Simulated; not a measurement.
# KSbO3 (R-3): H_i (6-fold void), q = 0

One charge state (0) of a hydrogen interstitial in KSbO3 (R-3), run in a cell of 40 host atoms with 1 H put in.

Calculated with an electronic-structure code; plane-wave PAW DFT, LDA; relaxation and single points of a defect supercell.

## 1. The structure

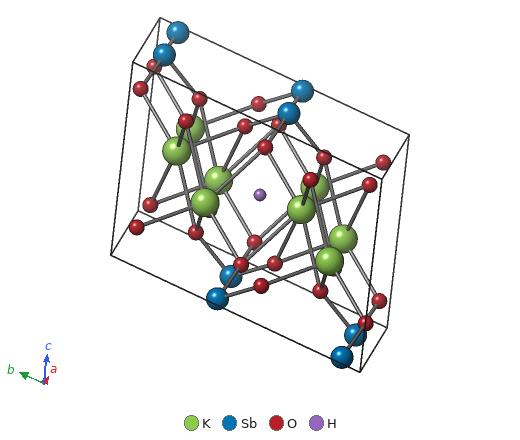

Start, viewed from a free direction; potassium green, antimony blue, oxygen red, hydrogen purple.

The cell holds 41 atoms: 8 K, 8 Sb, 24 O and 1 H. Its edges and angles: a = 10.721 Å, b = 10.721 Å, c = 6.692 Å, α = 66.4°, β = 66.4°, γ = 60.0°. It derives from KSbO3 (space group R-3). Nearest the centre at fractional (1.000, 0.000, 0.000): H41 at 0.00 Å, O15 at 2.48 Å, O37 at 2.48 Å, O8 at 2.48 Å, O29 at 2.48 Å, O20 at 2.48 Å, O26 at 2.48 Å, Sb33 at 2.91 Å.

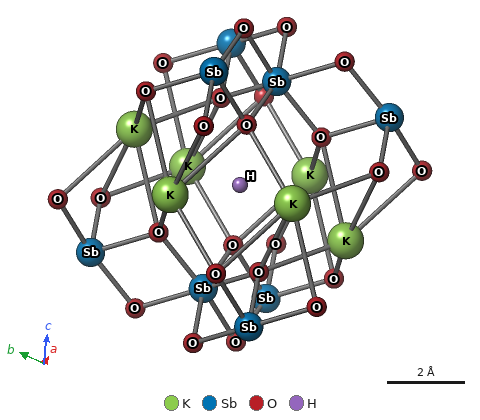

The atoms within 5 Å of the centre.

As a file:

```xyz
41
Lattice="-5.3606 9.2848 0.0000 -10.7212 0.0000 0.0000 -2.6803 1.5475 5.9333" Properties=species:S:1:pos:R:3 pbc="T T T"
K    -5.3606    3.0949    5.4939
K    -5.3606    3.0949    0.4394
Sb   -8.0409    4.6424    2.9092
Sb   -2.6803    1.5475    3.0241
O    -4.2728    1.2659    1.8280
O    -6.4483    4.9240    4.1053
O    -7.4885    3.0674    1.8280
O    -3.2327    3.1224    4.1053
O    -4.3205    4.9515    1.8280
O    -6.4007    1.2384    4.1053
K   -10.7212    3.0949    5.4939
K   -10.7212    3.0949    0.4394
Sb  -13.4015    4.6424    2.9092
Sb   -8.0409    1.5475    3.0241
O    -9.6334    1.2659    1.8280
O   -11.8089    4.9240    4.1053
O   -12.8490    3.0674    1.8280
O    -8.5933    3.1224    4.1053
O    -9.6810    4.9515    1.8280
O   -11.7613    1.2384    4.1053
K    -8.0409    7.7373    5.4939
K    -8.0409    7.7373    0.4394
Sb  -10.7212    9.2848    2.9092
Sb   -5.3606    6.1899    3.0241
O    -6.9531    5.9083    1.8280
O    -9.1286    9.5664    4.1053
O   -10.1688    7.7098    1.8280
O    -5.9130    7.7648    4.1053
O    -7.0008    9.5939    1.8280
O    -9.0810    5.8808    4.1053
K   -13.4015    7.7373    5.4939
K   -13.4015    7.7373    0.4394
Sb  -16.0818    9.2848    2.9092
Sb  -10.7212    6.1899    3.0241
O   -12.3137    5.9083    1.8280
O   -14.4892    9.5664    4.1053
O   -15.5293    7.7098    1.8280
O   -11.2736    7.7648    4.1053
O   -12.3613    9.5939    1.8280
O   -14.4416    5.8808    4.1053
H    -5.3606    9.2848    0.0000
```

Known beforehand: the electronic dielectric constant, (3.48, 3.48, 2.84), and the static one, (8.11, 8.11, 5.57), computed on the host (DFPT, PBEsol, on the LDA cell), and a cell off the functional's own equilibrium shifts the ionic part.

The cell's shortest repeat is 6.7 Å.

Spin is on, and the cell's moment is fixed at 1 μB.

## 2. Geometry, LDA

Each atom starts 0.05 Å or so off its site in a random direction: a symmetric start keeps its symmetry, and would miss off-centre moves and Jahn–Teller distortions. Forces are taken at one point at (¼, ¼, ¼). The electron count is odd, so at least one spin is unpaired; this run locks the moment at 1 μB.

Input file q0_M1.relax/input.yaml:

```yaml
crystal:
  lattice:
    - [-2.68029191, 4.64240177, -1.0e-08]
    - [-5.36058382, 0.0, 0.0]
    - [-2.68029191, 1.54746727, 5.93331276]
  atoms:
    - { symbol: K, position: [0.35802102, 0.35802102, 0.92593694] }
    - { symbol: K, position: [0.64197898, 0.64197898, 0.07406306] }
    - { symbol: Sb, position: [0.83656018, 0.83656018, 0.49031946] }
    - { symbol: Sb, position: [0.16343982, 0.16343982, 0.50968054] }
    - { symbol: O, position: [0.16998406, 0.55804556, 0.30808903] }
    - { symbol: O, position: [0.83001594, 0.44195444, 0.69191097] }
    - { symbol: O, position: [0.55804556, 0.96388136, 0.30808903] }
    - { symbol: O, position: [0.44195444, 0.03611864, 0.69191097] }
    - { symbol: O, position: [0.96388136, 0.16998406, 0.30808903] }
    - { symbol: O, position: [0.03611864, 0.83001594, 0.69191097] }
  supercell: [2, 2, 1]
  defects: [{ interstitial: { symbol: H, position: [1.0, 0.0, 0.0] } }]
basis:
  ecutwfc: 420
  xc_grid: 2
hamiltonian:
  xc: lda
  pseudopotentials: { kind: paw, paw: { folder: soft_1 }, xc_functional: pbe }
kpoints:
  mp_grid: { grid: [1, 1, 1], shift: [0.25, 0.25, 0.25] }
magnetization:
  spin_polarized: true
  initial_magnetization: 1
  spin_locking: { lock_magnetization: hard }
scf:
  occupations: { method: fixed }
  max_iter: 60
output:
  forces: true
  charged_corrections: { epsilon: [3.48, 3.48, 2.84], static_epsilon: [8.11, 8.11, 5.57] }
relax:
  f_tol: 0.02
  max_steps: 80
  random_displacement: { amplitude: 0.05, seed: 3667 }
checkpoint:
  write: "../q0_M1.relax.run"
  compress: false
  write_wavefunctions: true
  write_every: 100000
```

Launch:

```sh
> dft run input.yaml --threads 4 --pin off --max-ram 15073MiB --backend cpu --events-out ev --progress --plain --runs-dir out
```

Numbers of over 12 decimals in the logs are rounded to 6 here.

What it wrote:

```text
[... repeated set-up lines and file paths are left out, and long positions are rounded to six places ...]
Engine: dft, x86_64-unknown-linux-gnu
Pseudopotentials: kind: paw
Pseudopotential: K, paw, valence charge 9, recommended cutoff 420 eV (normal), soft_1/K.paw
Pseudopotential: Sb, paw, valence charge 15, recommended cutoff 420 eV (normal), soft_1/Sb.paw
Pseudopotential: O, paw, valence charge 6, recommended cutoff 420 eV (normal), soft_1/O.paw
Pseudopotential: H, paw, valence charge 1, recommended cutoff 420 eV (normal), soft_1/H.paw
Functional definition: SPW92
  exchange = slater_x
  correlation = pw_c
Crystal: 41 atoms, lattice volume = 590.625 Å³
Basis set: ecut = 420 eV, 11471 PW (Γ), exchange–correlation on 144×144×90 points (8 copies of the dense FFT grid, shifted against one another)
Bands: 210, of which v1, the nominal top of the filled ones, is band 169 counted from 1 (168 counted from 0)
Symmetry: 1 space group operations
k-points: 1
Non-local potential: K, projectors of the file, l = 0: 3, l = 1: 2, l = 2: 2
Non-local potential: Sb, projectors of the file, l = 0: 2, l = 1: 2, l = 2: 2, l = 3: 1
Non-local potential: O, projectors of the file, l = 0: 2, l = 1: 2, l = 2: 1
Non-local potential: H, projectors of the file, l = 0: 2, l = 1: 1
PAW form: soft (Blöchl's): semilocal exchange-correlation on the pseudo side does not see the compensation charge
PAW frozen core: K, regenerated for the run's functional, and the local potential with it (the file was generated under x = pbe(κ = 0.804, μ = 0.219515), c = pbe(β = 0.066725))
PAW frozen core: Sb, regenerated for the run's functional, and the local potential with it (the file was generated under x = pbe(κ = 0.804, μ = 0.219515), c = pbe(β = 0.066725))
PAW frozen core: O, regenerated for the run's functional, and the local potential with it (the file was generated under x = pbe(κ = 0.804, μ = 0.219515), c = pbe(β = 0.066725))
PAW one-centre angular grid: K, 110 points (default); XC on 64 Gauss nodes
PAW one-centre angular grid: Sb, 590 points (default); XC on 64 Gauss nodes
PAW one-centre angular grid: O, 110 points (default); XC on 64 Gauss nodes
PAW one-centre angular grid: H, 110 points (default); XC on 64 Gauss nodes
Initial density: superposition of atomic densities (chi_scale 0.1, normalization cell, long waves kept (reshape's long-wave potential 0.12 eV rms))
Starting moments: Σ|m| = 1 μB on 41 of 41 sites
Initial wavefunctions: pseudopotential atomic-orbital guess
Functional: x = slater, c = lda
SCF iter   1: F=—  HF=-76019.541607 eV  |F-HF|=—  |Δ(HF+E_count)|=         —  Δρ=3.30e-2 (↑3.24e-2 ↓3.30e-2)  dr2=4.69e1  dr2_m=2.13e-1  M=1.000 μB ∫|m|=1.043 μB  β_m=0.30  ethr=3.10e-3  ⟨swp⟩=5.0  Hψ=1540  notcnv=0  defer=76
preconditioner: auto → Resta (q_TF=auto, 2.485 Å⁻¹)  ε∞=3.8  [insulator: Δε(μ)=1.231 eV  Ē_g=14.292 eV  n_scr=150 (ndim 8)  ℏωp=23.7 eV  f_vac=0.036  ε∞_Penn≈3.8]
spin=Collinear: Resta preconditioning applied to the charge; magnetization (m = ρ↑ − ρ↓) channel mixes plain (no charge-response kernel on spin).
SCF iter   2: F=—  HF=-76010.756424 eV  |F-HF|=—  |Δ(HF+E_count)|=    8.79e0  Δρ=2.30e-2 (↑2.25e-2 ↓2.30e-2)  dr2=2.29e1  dr2_m=1.42e-1  M=1.000 μB ∫|m|=1.035 μB  β_m=0.63  ethr=3.10e-3  ⟨swp⟩=3.0  Hψ=749  notcnv=0  defer=78
SCF iter   3: F=—  HF=-76002.393992 eV  |F-HF|=—  |Δ(HF+E_count)|=    8.36e0  Δρ=4.78e-3 (↑4.78e-3 ↓4.67e-3)  dr2=7.58e-1  dr2_m=4.90e-3  M=1.000 μB ∫|m|=1.032 μB  β_m=0.78  ethr=3.10e-3  ⟨swp⟩=4.0  Hψ=626  notcnv=0  defer=77
SCF iter   4: F=—  HF=-76002.247790 eV  |F-HF|=—  |Δ(HF+E_count)|=   1.46e-1  Δρ=4.95e-3 (↑4.71e-3 ↓4.95e-3)  dr2=4.69e-1  dr2_m=4.18e-4  M=1.000 μB ∫|m|=1.029 μB  β_m=0.65  ethr=2.25e-4  ⟨swp⟩=3.0  Hψ=700  notcnv=0  defer=79
SCF iter   5: F=—  HF=-76002.152493 eV  |F-HF|=—  |Δ(HF+E_count)|=   9.53e-2  Δρ=1.10e-3 (↑1.10e-3 ↓1.07e-3)  dr2=2.84e-2  dr2_m=5.23e-5  M=1.000 μB ∫|m|=1.028 μB  β_m=0.74  ethr=1.39e-4  ⟨swp⟩=3.0  Hψ=591  notcnv=0  defer=79
SCF iter   6: F=—  HF=-76002.150714 eV  |F-HF|=—  |Δ(HF+E_count)|=   1.78e-3  Δρ=5.73e-4 (↑5.72e-4 ↓5.73e-4)  dr2=7.25e-3  dr2_m=2.05e-6  M=1.000 μB ∫|m|=1.026 μB  β_m=0.68  ethr=8.43e-6  ⟨swp⟩=3.0  Hψ=603  notcnv=0  defer=79
SCF iter   7: F=—  HF=-76002.150473 eV  |F-HF|=—  |Δ(HF+E_count)|=   2.41e-4  Δρ=2.34e-4 (↑2.32e-4 ↓2.34e-4)  dr2=1.30e-3  dr2_m=7.31e-7  M=1.000 μB ∫|m|=1.026 μB  β_m=0.66  ethr=2.15e-6  ⟨swp⟩=2.5  Hψ=655  notcnv=0  defer=79
SCF iter   8: F=—  HF=-76002.150492 eV  |F-HF|=—  |Δ(HF+E_count)|=   1.93e-5  Δρ=7.15e-5 (↑7.15e-5 ↓7.11e-5)  dr2=1.54e-4  dr2_m=3.57e-7  M=1.000 μB ∫|m|=1.026 μB  β_m=0.75  ethr=3.84e-7  ⟨swp⟩=2.0  Hψ=478  notcnv=0  defer=79
SCF iter   9: F=—  HF=-76002.150558 eV  |F-HF|=—  |Δ(HF+E_count)|=   6.58e-5  Δρ=6.11e-5 (↑5.91e-5 ↓6.11e-5)  dr2=7.73e-5  dr2_m=1.22e-7  M=1.000 μB ∫|m|=1.026 μB  β_m=0.66  ethr=4.58e-8  ⟨swp⟩=2.0  Hψ=595  notcnv=0  defer=79
SCF iter  10: F=-76002.150559 eV  HF=-76002.150559 eV  |F-HF|=2.09e-7  |Δ(HF+E_count)|=   9.19e-7  Δρ=1.36e-5 (↑1.35e-5 ↓1.36e-5)  dr2=4.52e-6  dr2_m=1.12e-8  M=1.000 μB ∫|m|=1.026 μB  ethr=2.97e-9  ⟨swp⟩=3.0  Hψ=1264  notcnv=0
SCF 1 converged in 10 iterations: F = -76002.150559 eV  dr2 = 4.52e-6
  greatest PAW one-centre occupation: 0.999 electrons in one spin orbital (limit 2), on the Sb atom at site 33 (counted from 0), in its partial waves of l = 2
relax step   1: F+E_penalty+E_count = -76002.15055910 eV  Δ(F+E_penalty+E_count) = +0.000e0 eV  max|allowed force component| = 2.935e0 eV/Å  Δτ_max = 0.0000 Å  (10 SCF iters, dr2 threshold 1.00e-5 eV, accepted)
[... the SCF cycles and remarks between the steps are left out from here to the last step ...]
relax step   2: F+E_penalty+E_count = -76002.62701278 eV  Δ(F+E_penalty+E_count) = -4.765e-1 eV  max|allowed force component| = 1.015e0 eV/Å  Δτ_max = 0.1350 Å  (7 SCF iters, dr2 threshold 1.00e-4 eV, accepted)
relax step   3: F+E_penalty+E_count = -76002.85168433 eV  Δ(F+E_penalty+E_count) = -2.247e-1 eV  max|allowed force component| = 1.158e-1 eV/Å  Δτ_max = 0.1563 Å  (7 SCF iters, dr2 threshold 6.44e-5 eV, accepted)
relax step   4: F+E_penalty+E_count = -76002.85039058 eV  Δ(F+E_penalty+E_count) = +1.294e-3 eV  max|allowed force component| = 1.827e-1 eV/Å  Δτ_max = 0.1573 Å  (9 SCF iters, dr2 threshold 8.38e-7 eV, rejected (line search))
relax step   5: F+E_penalty+E_count = -76002.86158345 eV  Δ(F+E_penalty+E_count) = -9.899e-3 eV  max|allowed force component| = 4.044e-2 eV/Å  Δτ_max = 0.0787 Å  (9 SCF iters, accepted)
relax step   6: F+E_penalty+E_count = -76002.86399597 eV  Δ(F+E_penalty+E_count) = -2.413e-3 eV  max|allowed force component| = 1.314e-2 eV/Å  Δτ_max = 0.0811 Å  (9 SCF iters, accepted)
SCF iter   1: F=—  HF=-76002.862318 eV  |F-HF|=—  |Δ(HF+E_count)|=         —  Δρ=4.09e-4 (↑4.09e-4 ↓3.84e-4)  dr2=3.86e-4  dr2_m=7.65e-4  M=1.000 μB ∫|m|=1.025 μB  β_m=0.30  ethr=1.21e-6  ⟨swp⟩=4.0  Hψ=831  notcnv=0  defer=79
SCF iter   2: F=—  HF=-76002.863081 eV  |F-HF|=—  |Δ(HF+E_count)|=   7.63e-4  Δρ=2.96e-4 (↑2.96e-4 ↓2.66e-4)  dr2=1.37e-4  dr2_m=3.97e-4  M=1.000 μB ∫|m|=1.025 μB  β_m=0.62  ethr=1.14e-7  ⟨swp⟩=2.0  Hψ=615  notcnv=0  defer=67
SCF iter   3: F=—  HF=-76002.863882 eV  |F-HF|=—  |Δ(HF+E_count)|=   8.01e-4  Δρ=7.31e-5 (↑7.31e-5 ↓6.53e-5)  dr2=7.52e-5  dr2_m=5.85e-6  M=1.000 μB ∫|m|=1.025 μB  β_m=0.54  ethr=4.06e-8  ⟨swp⟩=2.5  Hψ=592  notcnv=0  defer=67
SCF iter   4: F=—  HF=-76002.864218 eV  |F-HF|=—  |Δ(HF+E_count)|=   3.36e-4  Δρ=1.73e-5 (↑1.73e-5 ↓1.07e-5)  dr2=3.96e-6  dr2_m=2.28e-7  M=1.000 μB ∫|m|=1.025 μB  β_m=0.62  ethr=2.23e-8  ⟨swp⟩=2.0  Hψ=587  notcnv=0  defer=66
SCF iter   5: F=—  HF=-76002.864217 eV  |F-HF|=—  |Δ(HF+E_count)|=   5.28e-7  Δρ=7.19e-6 (↑7.08e-6 ↓7.19e-6)  dr2=1.10e-6  dr2_m=1.06e-8  M=1.000 μB ∫|m|=1.025 μB  β_m=0.61  ethr=1.18e-9  ⟨swp⟩=2.0  Hψ=595  notcnv=0  defer=66
SCF iter   6: F=—  HF=-76002.864217 eV  |F-HF|=—  |Δ(HF+E_count)|=   1.60e-7  Δρ=3.13e-6 (↑2.54e-6 ↓3.13e-6)  dr2=1.82e-7  dr2_m=6.21e-9  M=1.000 μB ∫|m|=1.025 μB  β_m=0.64  ethr=3.25e-10  ⟨swp⟩=2.0  Hψ=591  notcnv=0  defer=66
SCF iter   7: F=-76002.864217 eV  HF=-76002.864217 eV  |F-HF|=5.03e-9  |Δ(HF+E_count)|=   1.59e-9  Δρ=1.04e-6 (↑8.79e-7 ↓1.04e-6)  dr2=2.13e-8  dr2_m=7.79e-10  M=1.000 μB ∫|m|=1.025 μB  ethr=2.97e-11  ⟨swp⟩=3.5  Hψ=1007  notcnv=0
SCF 7 converged in 7 iterations: F = -76002.864217 eV  dr2 = 2.13e-8
relax step   7: F+E_penalty+E_count = -76002.86421733 eV  Δ(F+E_penalty+E_count) = -2.214e-4 eV  max|allowed force component| = 5.004e-3 eV/Å  Δτ_max = 0.0220 Å  (7 SCF iters, accepted)
NSCF: frozen V_eff on 1 k-points
the band table was solved once a step of the walk had ended and its energy, with any forces and stress, was formed, with the checks that follow a solve (1953 applications of the Hamiltonian). They found nothing against the state; [...]
SCF converged after 7 iterations
Stability checked in part: among states of this total moment the steps that led to this state did not find it unstable. No probe was made; neither looks for a lower state of another moment (fixed_total_moment; see scf.lower_state_search)
Magnetization: 1.0000 μB (169.0000 up, 168.0000 down)
Absolute magnetization: 1.0256 μB (∫|ρ↑−ρ↓|, with the PAW one-centre terms)
Spin contamination: 0.0024 ħ² per cell (⟨S²⟩ above its minimum at these occupations)
Per-site moments (μB) at R_I (Å): [(0.000409441, 1.046941), (0.000192268, 1.046622), (5.0973091483900975e-5, 0.820018), [... 38 left out ...]
Free energy (F): -76002.864217 eV
Harris-Foulkes:  -76002.864217 eV  (|F-HF|=5.03e-9)
Internal energy: -76002.864217 eV  (E = F + TS)
E sigma→0 (E₀):  -76002.864217 eV
Fermi energy:    6.826200 (↑ 6.826200, ↓ 5.565206) eV
--- Per-component energies (eV) ---
  E_band       = -2333.273091
  E_kinetic    = 7430.630904
  E_local      = -29720.238273  (includes V_loc(G=0)·N_el)
  E_nonlocal   = 4621.882650
  E_hartree    = 11911.852159
  E_xc         = -3551.143476
  E_vxc        = -4229.167581  (∫ρ·V_xc dr)
  E_paw        = -44796.057961  (= ΣΔE_a)
  E_vpaw       = -4260.103422  (= ΣTr[D̂ρ^β])
  E_aug_tail   = 0.019057  (compensation charges beyond the density's cutoff)
  E_ewald      = -21908.665880
  E_core_change = 8.856603  (= ΣΔE_core)
  E_smearing   = -0.000000  (= −TS)
  E_closure    = 0.000000  (closes the sum)
  Σ components = -76002.864217   (vs F -76002.864217, Δ=0.00e0)
--- Forces (eV/Å), atoms counted from 1 ---
  atom   1  K     -0.00034437    -0.00087091    -0.00074750
  atom   2  K     -0.00023081    -0.00035425     0.00045218
  [... 1 atom left out ...]
  atom   4  Sb    -0.00036768    -0.00500488     0.00302071
  [... 3 atoms left out ...]
  atom   8  O      0.00025463    -0.00221363     0.00285037
  [... 6 atoms left out ...]
  atom  15  O     -0.00256690    -0.00086192     0.00213239
  [... 4 atoms left out ...]
  atom  20  O     -0.00183770     0.00084720    -0.00020896
  [... 5 atoms left out ...]
  atom  26  O      0.00041638     0.00122101    -0.00109835
  [... 2 atoms left out ...]
  atom  29  O      0.00161697    -0.00204693     0.00110614
  [... 2 atoms left out ...]
  atom  32  K     -0.00030870     0.00024882    -0.00038816
  atom  33  Sb     0.00152357     0.00488787    -0.00390722
  [... 3 atoms left out ...]
  atom  37  O     -0.00097115     0.00241287    -0.00346298
  [... 3 atoms left out ...]
  atom  41  H     -0.00076876     0.00181266     0.00036697
  max |Σ_I F_I| component: 6.75e-5 eV/Å
--- Band table (eV) ---
  k-point 0 ↑: bands = ["-22.1331", "-22.1312", "-22.1127", "-22.0961", [... 202 left out ...] "15.5001", "15.5715", "15.7163", "15.7358"]
  k-point 0 ↓: bands = ["-22.1317", "-22.1301", "-22.1116", "-22.0950", [... 202 left out ...] "15.5154", "15.5952", "15.7255", "15.7884"]
--- Relaxed structure (7 steps of the walk, 6 accepted, 0 SCFs on fresh bases) ---
  F+E_penalty+E_count = -76002.86421733 eV   max|allowed force component| = 5.004e-3 eV/Å
  atoms:
    - { symbol: K, position: [0.179848, 0.178828, 0.926507] }
    - { symbol: K, position: [0.322163, 0.321303, 0.074291] }
    [... 1 atom left out ...]
    - { symbol: Sb, position: [0.082935, 0.081888, 0.509869] }
    [... 3 atoms left out ...]
    - { symbol: O, position: [0.222562, 0.018794, 0.690925] }
    [... 6 atoms left out ...]
    - { symbol: O, position: [0.086837, 0.778287, 0.308925] }
    [... 4 atoms left out ...]
    - { symbol: O, position: [0.020479, 0.914047, 0.690524] }
    [... 5 atoms left out ...]
    - { symbol: O, position: [0.915454, 0.221637, 0.690905] }
    [... 2 atoms left out ...]
    - { symbol: O, position: [0.982000, 0.085805, 0.309314] }
    [... 2 atoms left out ...]
    - { symbol: K, position: [0.822600, 0.821047, 0.073470] }
    - { symbol: Sb, position: [0.919445, 0.918033, 0.490046] }
    [... 3 atoms left out ...]
    - { symbol: O, position: [0.779727, 0.981157, 0.309101] }
    [... 3 atoms left out ...]
    - { symbol: H, position: [0.000144, 0.000148, -0.000143] }
```

It took 49 s on 4 threads of Intel Xeon Platinum 8488C (Sapphire Rapids), shared host; peak memory 1.6 GiB.

Step by step:

```csv
step,energy less that of the first step (eV),largest force component (eV/Å)
1,0.0000,2.9354
2,-0.4765,1.0155
3,-0.7011,0.1158
4,-0.6998,0.1827
5,-0.7110,0.0404
6,-0.7134,0.0131
7,-0.7137,0.0050
```

Relaxation step 4 was tried and not accepted.

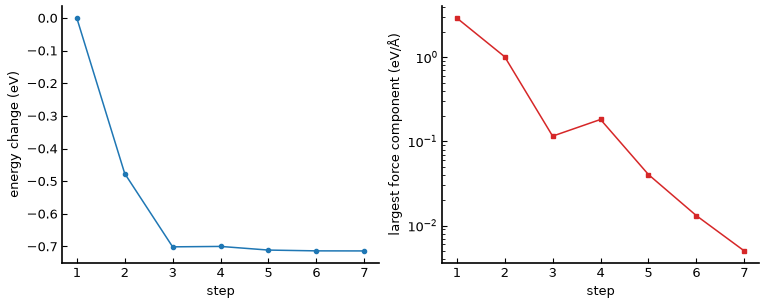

Energy and largest force along the relaxation.

The atoms that moved most (Å, from the sites as typed, ahead of the random displacement, the mean shift of all atoms taken out):

```csv
atom,dx,dy,dz,length
O20,0.007,0.010,-0.008,0.014
O29,-0.006,-0.008,0.007,0.013
H41,0.004,-0.010,-0.001,0.010
O37,0.008,-0.003,0.006,0.010
O26,-0.001,-0.008,-0.006,0.010
O8,-0.008,0.002,-0.006,0.010
O15,0.002,0.008,0.005,0.009
O27,-0.003,-0.003,-0.006,0.007
```

The largest force component ends at 0.0050 eV/Å, within the tolerance of 0.02 eV/Å. The energy fell by 0.71 eV, counted from the randomly displaced start.

Neighbours of H41 at the end:

```csv
atom,distance (Å)
O37,2.477
O20,2.480
O26,2.480
O15,2.488
O29,2.488
O8,2.489
Sb4,2.907
Sb33,2.908
```

(Continued in part 2 of 2.)

[Logs are printed without paths, hosts, clocks, repeated set-up lines and the standing remarks that a program may print on its own settings, such as how far it seeks lower states.]

[Hosts, paths, dates, database ids (printed as entryN), source tags and the programs' standing remarks are cut or masked in the printed files.]

[A defect's name tells the site on which it was built; relaxed atoms can leave that site.]

[For some hosts the program warned that the k-mesh of the response run may be too coarse for force constants and the static dielectric constant; such warnings are not shown here.]
